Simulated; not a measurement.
# Bond lengths in Sc₀.₁₂₅Ga₀.₈₇₅N

A wurtzite-type alloy, Sc₀.₁₂₅Ga₀.₈₇₅N, in a cell of 32 atoms. Calculated with the PBE functional (a plane-wave cutoff of 420 eV and 3 × 3 × 2 k-points). The mixed sites were filled at random, and cell and atoms were relaxed.

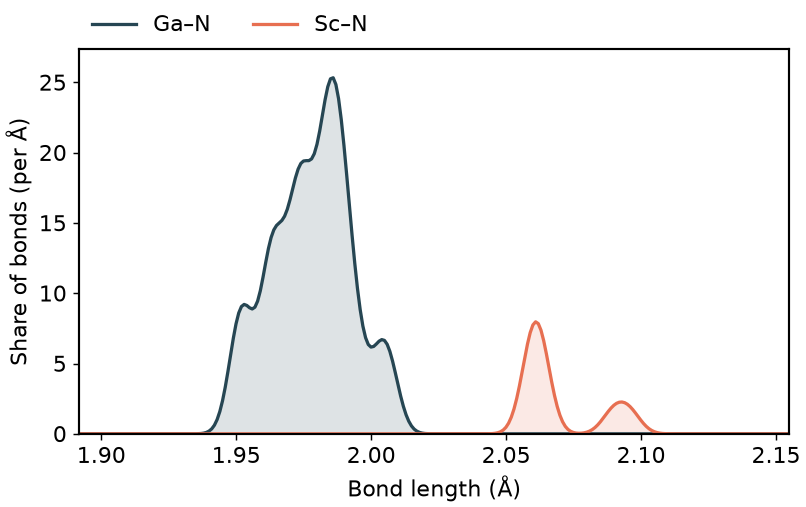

Ga–N bonds average 1.978 Å and Sc–N bonds 2.069 Å. That is a difference of 0.09 Å between atoms that share one kind of site, so the atoms round them have to move. The mean over all bonds is 1.989 Å. The curves are smoothed by 0.004 Å.

The run (cell relaxation, PBE, ScGa7N8, 32 atoms, k-mesh 3×3×2, cutoff 420 eV) took 1.7 min on 8 threads of Intel Xeon at 2.10GHz (Emerald Rapids), shared host.
